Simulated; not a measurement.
# Charge state +2 of Ru_Al in AlN (F-43m), part 2 of 2

Aim: the structure, spin and electronic states of Ru_Al in AlN (F-43m) with charge +2. The model is a cell of 54 host atoms with 1 Al taken out and 1 Ru put in.

Plane-wave PAW DFT, r2SCAN; relaxation and single points of a defect supercell at fixed charge in a uniform background.

So far: Starting point; Geometry, r2SCAN.

**2. Geometry, r2SCAN (continued)**

Level of this step: plane-wave PAW DFT, r2SCAN; relaxation of all atoms of a defect supercell at fixed charge in a uniform background; PAW set soft_1.

Step by step:

| step | energy less that of the first step (eV) | largest force component (eV/Å) |
| --- | --- | --- |
| 1 | 0.0000 | 2.3359 |
| 2 | -1.6742 | 1.1225 |
| 3 | -1.4819 | 1.8368 |
| 4 | -2.2546 | 0.2559 |
| 5 | -2.2665 | 0.0714 |
| 6 | -2.2662 | 0.0734 |
| 7 | -2.2674 | 0.0174 |
| 8 | -2.2675 | 0.0077 |
| 9 | -2.2675 | 0.0027 |

Relaxation steps 3, 6 were tried and not accepted.

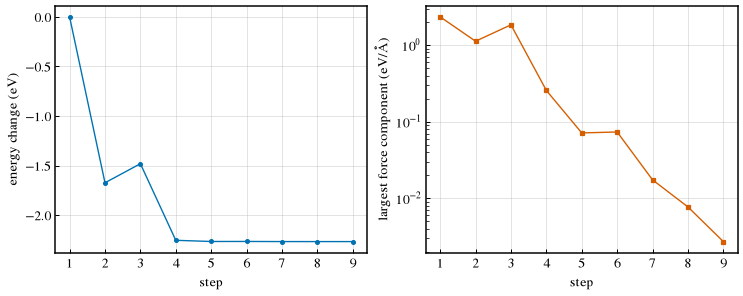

Energy and largest force along the relaxation.

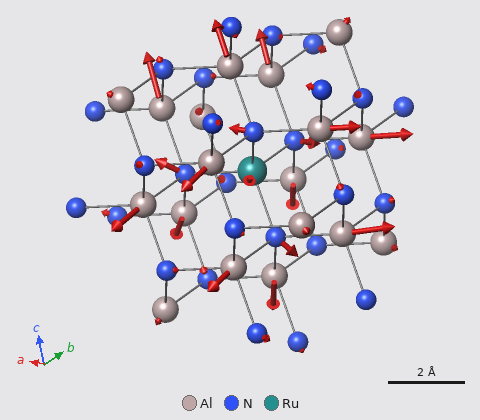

Displacements in the relaxation from the typed sites near the centre, exaggerated, the mean shift taken out; the longest in the cell stands for 0.07 Å.

The atoms that moved most (Å, from the sites as typed, ahead of the random displacement, the mean shift of all atoms taken out):

| atom | dx | dy | dz | length |
| --- | --- | --- | --- | --- |
| Al25 | 0.047 | 0.040 | -0.042 | 0.074 |
| Al47 | -0.042 | 0.040 | 0.047 | 0.074 |
| Al17 | -0.041 | -0.043 | -0.045 | 0.074 |
| Al33 | -0.045 | -0.043 | -0.041 | 0.074 |
| Al5 | 0.041 | -0.036 | 0.045 | 0.071 |
| Al21 | 0.045 | -0.036 | 0.041 | 0.071 |
| Al53 | -0.044 | 0.030 | 0.035 | 0.064 |
| Al31 | 0.035 | 0.030 | -0.044 | 0.064 |

The largest force component ends at 0.0027 eV/Å, within the tolerance of 0.02 eV/Å. The energy fell by 2.27 eV, counted from the randomly displaced start.

Neighbours of Ru35 at the end:

| atom | distance (Å) |
| --- | --- |
| N30 | 1.909 |
| N18 | 1.913 |
| N34 | 1.913 |
| N36 | 1.919 |
| Al29 | 3.123 |
| Al17 | 3.132 |
| Al33 | 3.132 |
| Al13 | 3.140 |
| Al51 | 3.141 |
| Al25 | 3.145 |
| Al47 | 3.145 |
| Al5 | 3.148 |
| Al21 | 3.148 |
| Al23 | 3.154 |
| Al31 | 3.156 |
| Al53 | 3.156 |

**3. Single point on the relaxed structure**

The relaxed structure is kept and the sampling changed to a 2×2×2 shifted mesh. This run also reports how far each state near the gap is spread, and the spin density at the nuclei.

The sampling is now a 2×2×2 shifted mesh.

qp2_M1.point/input.yaml reads:

```yaml
crystal:
  checkpoint: "../qp2_M1.relax.run"
  host: checkpoint
total_charge: 2
basis:
  ecutwfc: 500
  xc_grid: 2
hamiltonian:
  xc: r2scan
  pseudopotentials: { kind: paw, paw: { folder: soft_1 } }
kpoints:
  mp_grid: { grid: [2, 2, 2], shift: [0.5, 0.5, 0.5] }
magnetization:
  spin_polarized: true
  initial_magnetization: 1
  spin_locking: { lock_magnetization: hard }
scf:
  occupations: { method: fermi_dirac, width: 0.01 }
  max_iter: 100
output:
  forces: true
  eigenvalues: true
  charged_corrections:
    epsilon: 4.64
    static_epsilon: 8.51
    defect_position: [0.333333, 0.666667, 0.666667]
  eigenstates: { localisation: true }
  populations: true
  efg: {}
  band_densities: [{ bands: [v1, v1] }, { bands: [c1, c1] }]
  write_density: true
  write_potential: true
  volumetric_format: npy
checkpoint:
  read: "../qp2_M1.relax.run"
  write: "../qp2_M1.point.run"
  compress: false
  write_wavefunctions: false
  write_every: 100000
```

Command:

```sh
dft run input.yaml --threads 4 --pin off --max-ram 7536MiB --backend cpu --events-out ev --progress --plain --runs-dir out
```

Numbers of over 12 decimals in the logs are rounded to 6 here.

Log:

```text
[...]
crystal.checkpoint: the structure is that of <dir>, a `relax` run, at its step 9: its result, under r2scan at a charge of 2 e; 54 atoms read, 1 with a starting moment; crystal.structure_sha256 for this input is
Ru: output.efg is read without spin–orbit coupling, which moves field gradients at and beside such atoms by some per cent and up to a factor of two; PAW files take it under magnetization.noncollinear and magnetization.spin_orbit
[...]
Crystal: 54 atoms, lattice volume = 563.102 Å³
Basis set: ecut = 500 eV, 14331 PW (Γ), exchange–correlation on 144×144×144 points (8 copies of the dense FFT grid, shifted against one another)
Bands: 168, of which v1, the nominal top of the filled ones, is band 114 counted from 1 (113 counted from 0)
Symmetry: 1 space group operations
[...]
k-points: 4 of 8 (time reversal used)
[...]
Stability of the state it starts from, as read at its close in the collinear treatment: not read, because the mixer in use, unlike msr1, does not test its closes by its own steps (another_mixer); its run was given moments
Starting moments: Σ|m| = 1 μB on 1 of 54 sites; this step starts from the density that it was given
[...]
SCF iter  10: F=-30429.553165 eV  HF=-30429.553165 eV  |F-HF|=9.90e-10  |Δ(HF+E_count)|=   8.69e-9  Δρ=1.58e-6 (↑1.56e-6 ↓1.58e-6)  dr2=3.07e-8  dr2_τ=3.12e-10  dr2_m=1.90e-10  M=1.000 μB ∫|m|=1.131 μB  ethr=4.41e-11  ⟨swp⟩=12.0  Hψ=7699  notcnv=0
SCF 1 converged in 10 iterations: F = -30429.553165 eV  dr2 = 3.07e-8
[...]
this state was not tested for a lower state beside it, because the mixer in use, unlike msr1, does not test its closes by its own steps (another_mixer; see scf.mixing.algorithm and scf.lower_state_search)
SCF converged after 10 iterations
Magnetization: 1.0000 μB (114.0000 up, 113.0000 down)
Absolute magnetization: 1.1343 μB (∫|ρ↑−ρ↓|, with the PAW one-centre terms)
[...]
Per-site moments (μB) at R_I (Å): [(-8.857901887482482e-7, 0.777396), (-0.000117627, 0.774657), (8.487984003447799e-6, 0.777097), [... 51 left out ...]
Free energy (F): -30429.553165 eV
[...]
Internal energy: -30429.553165 eV  (E = F + TS)
E sigma→0 (E₀):  -30429.553165 eV
Entropy (-TS):   -0.000000 eV (-0.000 meV/atom)
Fermi energy:    8.341757 (↑ 8.658889, ↓ 8.341757) eV
[...]
--- Forces (eV/Å), atoms counted from 1 ---
  atom   1  Al     0.04611268     0.03502529     0.04181090
  atom   2  N     -0.04897478    -0.04463265    -0.04470789
  [... 15 atoms left out ...]
  atom  18  N     -0.13208961    -0.01742476     0.06356661
  [... 4 atoms left out ...]
  atom  23  Al     0.01255239     0.02571110     0.01195294
  [... 6 atoms left out ...]
  atom  30  N      0.02243029    -0.19084187     0.02294241
  atom  31  Al     0.01708131     0.03533714     0.01543650
  [... 2 atoms left out ...]
  atom  34  N      0.06184078    -0.01810740    -0.13226112
  atom  35  Ru     0.03348112     0.11410752     0.03372341
  atom  36  N      0.00411337    -0.02846168     0.00366478
  [... 10 atoms left out ...]
  atom  47  Al     0.00755354     0.06491721    -0.03626022
  [... 3 atoms left out ...]
  atom  51  Al     0.01224809    -0.00535350     0.05126299
  [... 1 atom left out ...]
  atom  53  Al     0.01506234     0.03676768     0.01790220
  [... 1 atom left out ...]
  max |Σ_I F_I| component: 3.18e-2 eV/Å
--- PAW observables at the nuclei: V_zz in 10²¹ V/m², potentials from the cell's mean, atoms counted from 1 ---
  [... 34 lines on atoms farther from the defect left out ...]
  atom  18  N  V_zz =    +4.615978   η = 0.5100   by run symmetry: allowed
            electrostatic potential = -515.368618 V   contact ρ = 1412.907422 e/Å³   contact ρ_s (e/Å³): all electrons +0.041373, valence +0.108296
  [... 8 lines on atoms farther from the defect left out ...]
  atom  23  Al V_zz =    +2.412904   η = 0.1405   by run symmetry: allowed
[...]
atom  30  N  V_zz =    +4.508326   η = 0.4976   by run symmetry: allowed
[...]
atom  31  Al V_zz =    +1.908676   η = 0.1586   by run symmetry: allowed
[...]
atom  34  N  V_zz =    +4.617976   η = 0.5101   by run symmetry: allowed
[...]
atom  35  Ru V_zz =   +17.764366   η = 0.0108   by run symmetry: allowed
[...]
atom  36  N  V_zz =    +4.749699   η = 0.5041   by run symmetry: allowed
[...]
atom  47  Al V_zz =    +2.023147   η = 0.0893   by run symmetry: allowed
[...]
atom  51  Al V_zz =    +2.400654   η = 0.0577   by run symmetry: allowed
[...]
atom  53  Al V_zz =    +1.906303   η = 0.1594   by run symmetry: allowed
[...]
--- Charged-cell corrections in eV (Makov–Payne, q = +2.000 e, ε = 4.640 of the electrons, 8.510 with the ions) ---
[...]
E_corr1          = +2.170906  (monopole, q²α_M/2εL)
  F Makov-Payne    = n/a  (the rows are of the electrons' constant alone; dft place-levels tells what screens the charge)
[...]
--- Band table (eV; the first three rows and the last of 8) ---
[...]
[... further k-points left out ...]
--- Löwdin populations: 54 sites ---
  site symbol       q [e]    m [muB]
     0     Al      1.8638    -0.0002
     1      N      6.0338    -0.0001
  [... 15 atoms left out ...]
    17      N      5.7967     0.0578
  [... 4 atoms left out ...]
    22     Al      1.8773     0.0085
  [... 6 atoms left out ...]
    29      N      5.7932     0.0662
    30     Al      1.8824     0.0014
  [... 2 atoms left out ...]
    33      N      5.7968     0.0578
    34     Ru     14.7237     0.6556
    35      N      5.7990     0.0612
  [... 10 atoms left out ...]
    46     Al      1.8831     0.0013
  [... 3 atoms left out ...]
    50     Al      1.8779     0.0079
  [... 1 atom left out ...]
    52     Al      1.8824     0.0014
  [... 1 atom left out ...]
  spilling = 0.007361 (of n_electrons = 227.000000)
--- Band densities, each state counted as filled ---
  window                                       electrons  max residual (eV)  cut levels
  bands: [v1, v1]                    1.000000 + 1.000000             8.3e-5           0
  bands: [c1, c1]                    1.000000 + 1.000000             9.6e-5           0
```

The job ended after 1.8 min (4 threads of Arm Neoverse V1, shared host; peak memory 3 GiB).

Under r2SCAN at a 2×2×2 shifted mesh the largest force component on this structure is 0.19 eV/Å, so it isn't at rest in these settings.

From eigenstates.tsv, first k-point; energies on the run's zero. The participation number counts the atoms that a state is spread over, of 54; bands count from 0.

| spin | band | energy (eV) | occupation | participation | largest share on | share |
| --- | --- | --- | --- | --- | --- | --- |
| down | 107 | 6.695 | 1.00 | 27.0 | N44 | 0.07 |
| down | 108 | 6.772 | 1.00 | 27.9 | N38 | 0.06 |
| down | 109 | 6.773 | 1.00 | 27.9 | N38 | 0.07 |
| down | 110 | 7.023 | 1.00 | 23.4 | N44 | 0.08 |
| down | 111 | 7.024 | 1.00 | 23.4 | N40 | 0.08 |
| down | 112 | 8.113 | 1.00 | 3.6 | Ru35 | 0.51 |
| down | 113 | 8.490 | 0.00 | 3.2 | Ru35 | 0.53 |
| down | 114 | 9.787 | 0.00 | 4.4 | Ru35 | 0.43 |
| down | 115 | 9.923 | 0.00 | 4.5 | Ru35 | 0.42 |
| down | 116 | 10.016 | 0.00 | 4.4 | Ru35 | 0.43 |
| down | 117 | 12.273 | 0.00 | 47.9 | Ru35 | 0.04 |
| up | 108 | 6.760 | 1.00 | 27.0 | N38 | 0.07 |
| up | 109 | 6.767 | 1.00 | 27.5 | N38 | 0.07 |
| up | 110 | 7.017 | 1.00 | 22.8 | N44 | 0.09 |
| up | 111 | 7.021 | 1.00 | 23.2 | N2 | 0.08 |
| up | 112 | 7.394 | 1.00 | 6.4 | Ru35 | 0.35 |
| up | 113 | 7.856 | 1.00 | 4.1 | Ru35 | 0.47 |
| up | 114 | 9.598 | 0.00 | 4.4 | Ru35 | 0.43 |
| up | 115 | 9.759 | 0.00 | 4.4 | Ru35 | 0.42 |
| up | 116 | 9.797 | 0.00 | 4.5 | Ru35 | 0.41 |
| up | 117 | 12.250 | 0.00 | 47.4 | Ru35 | 0.04 |
| up | 118 | 12.355 | 0.00 | 48.3 | N10 | 0.04 |

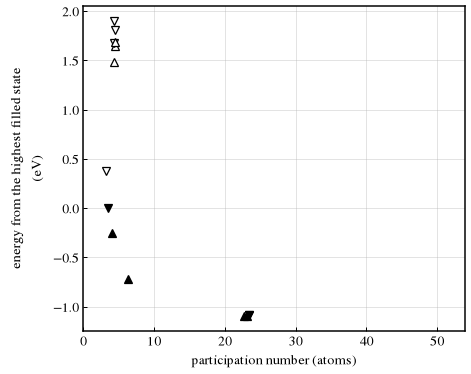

States next to the filling edge at the first k-point: energy against spread. Filled marks are occupied, open marks empty; triangles up and down are the spins.

Under r2SCAN at the first k-point of a 2×2×2 shifted mesh, the highest filled state is spin down, spread over 4 of 54 atoms, and the lowest empty one, 0.38 eV above it, is spin down, spread over 3 of 54 atoms.

Löwdin populations of the atoms near the centre, and their excess over far atoms of the same element, which can also hold differences between inequivalent host sites (the log counts sites from 0):

| atom | distance from the centre (Å) | electrons | excess |
| --- | --- | --- | --- |
| Ru35 | 0.03 | 14.724 | - |
| N36 | 1.89 | 5.799 | -0.231 |
| N30 | 1.92 | 5.793 | -0.237 |
| N34 | 1.92 | 5.797 | -0.233 |
| N18 | 1.93 | 5.797 | -0.233 |
| Al53 | 3.13 | 1.882 | 0.018 |
| Al23 | 3.13 | 1.877 | 0.012 |
| Al31 | 3.13 | 1.882 | 0.018 |

The largest moments in the atoms' spheres: Ru35 0.48, N30 0.05, N36 0.05, N18 0.04, N34 0.04, N50 0.01 μB.

Contact couplings A = (2/3) μ0 ge μB gN μN ρs / (2S h), for each element's most abundant magnetic isotope:

| atom | isotope | distance from the centre (Å) | contact spin density (e/Å³) | A (MHz) |
| --- | --- | --- | --- | --- |
| Ru35 | 101Ru | 0.03 | -1.61 | 54.9 |
| Al23 | 27Al | 3.13 | 0.131 | 22.5 |
| Al29 | 27Al | 3.14 | 0.129 | 22.2 |
| Al51 | 27Al | 3.14 | 0.122 | 21.1 |
| Al13 | 27Al | 3.14 | 0.122 | 21.1 |
| Al33 | 27Al | 3.15 | 0.0162 | 2.8 |
| Al17 | 27Al | 3.16 | 0.0160 | 2.8 |
| N30 | 14N | 1.92 | 0.0489 | 2.3 |
| N36 | 14N | 1.89 | 0.0443 | 2.1 |
| Al31 | 27Al | 3.13 | 0.0118 | 2.0 |

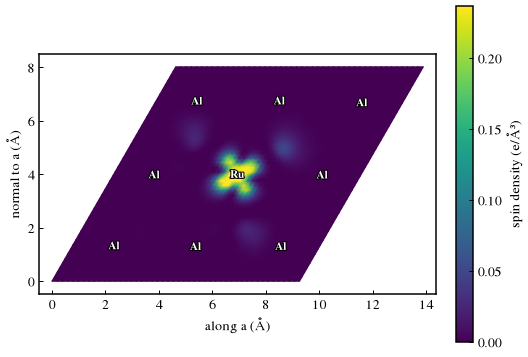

Spin density in the ac plane at fractional y = 0.667, through the centre, with atoms of Al and Ru within 0.45 Å of it.

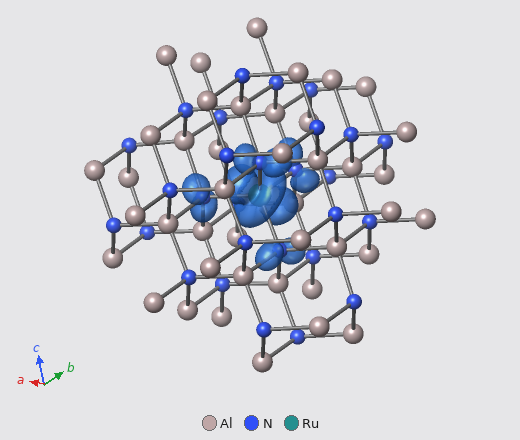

Surface of spin density = 0.025 e/Å³, which holds about 70 % of the integral of its size. Atoms within 5.5 Å of the centre are drawn.

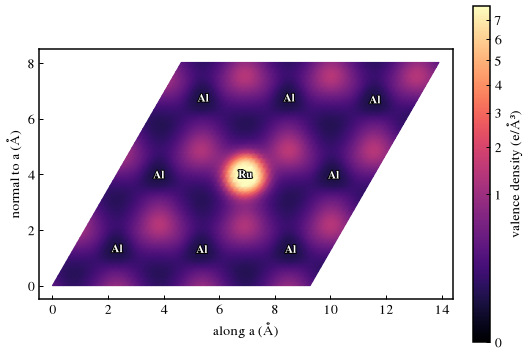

Valence density in the ac plane at fractional y = 0.667, through the centre, with atoms of Al and Ru within 0.45 Å of it. It is the smooth field of the valence electrons, not physical close to the nuclei. The colour scale is stretched toward low values.

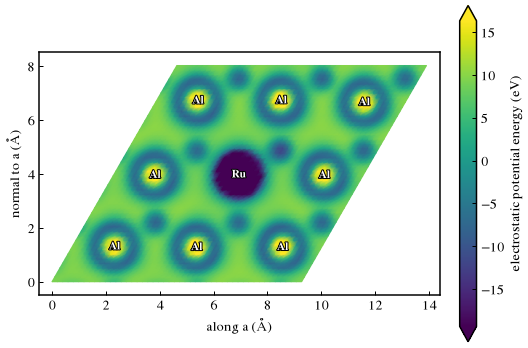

Electrostatic potential energy in the ac plane at fractional y = 0.667, through the centre, with atoms of Al and Ru within 0.45 Å of it. With pseudopotentials it is smooth inside the atoms' cores, unlike the true potential.

From the caveats of place-levels on the r2SCAN run of this state at a 2×2×2 shifted mesh, each cut to its opening words:

- charge +2 (1 μB): it parts from the run that its charge is read beside by 2 carriers, of which the mean alone is read, by its potential at epsilon 4.64, taken for that of held [...]
- charge +2 (1 μB): its alignment with the host at atomic sites is doubtful: the mean over the far sites moves by -0.1896 eV from their farther parts to their nearer, more than [...]
- charge +2 (1 μB): flagged: stability check not made

**4. Results**

```yaml
charge: +2
total_moment: 1.00 μB, locked in the input
energy_gained_in_the_first_finished_relaxation_of_this_state_as_set_up: 2.27 eV, from the randomly displaced start
largest_displacement_from_the_ideal_sites: 0.07 Å
neighbours_of_ru35: N 1.91, N 1.91, N 1.91, N 1.92, Al 3.12, Al 3.13, Al 3.13, Al 3.14, Al 3.14, Al 3.14, Al 3.14, Al 3.15, Al 3.15, Al 3.15 Å
correction_by_place_levels_image_charge_and_alignment_r2scan: 1.81 eV
move_of_ru35_off_its_site: 0.03 Å
highest_filled_state_at_the_first_k_point: spin down, spread over 4 of 54 atoms
lowest_empty_state_at_the_first_k_point: 0.38 eV above it, spin down, spread over 3 of 54 atoms
largest_moment_in_an_atom_s_sphere: 0.48 μB on Ru35
```

At charge +2 the cell relaxes by 2.27 eV from its start (a figure that depends in part on that start) in its first finished relaxation; after the last one (r2SCAN) atoms stand up to 0.07 Å from the ideal sites; at the first k-point the highest filled state is spread over 4 of 54 atoms and the lowest empty one lies 0.38 eV above it. place-levels (r2SCAN) holds charge +2 at 1 μB (lowest) and 3 μB (0.79 eV over the lowest), and puts (+2/+1) at 0.62 eV above the valence top, with a gap of 3.92 eV. The energy fell by 2.268 eV from the randomly displaced start; against the sites as typed, Al25 ends farthest off, by 0.07 Å, once the mean shift is taken out. Against a neutral run at the same places, place-levels reads the difference in charge as narrow (1.08 Å where it is widest against the cell, wide from 1.31 Å); the carrier so read can be that of either run. What this leaves open: r2SCAN makes the gap too small and tends to spread out bound carriers; spin–orbit coupling, which can matter with heavy atoms, is left out; force components of up to 0.19 eV/Å remain in a run at the final settings.

[Logs are printed without paths, hosts, clocks, repeated set-up lines and the standing remarks that a program may print on its own settings, such as how far it seeks lower states.]

[Hosts, paths, dates, database ids (printed as entryN), source tags and the programs' standing remarks are cut or masked in the printed files.]

[A defect's name tells the site on which it was built; relaxed atoms can leave that site.]

[For some hosts the program warned that the k-mesh of the response run may be too coarse for force constants and the static dielectric constant; such warnings are not shown here.]
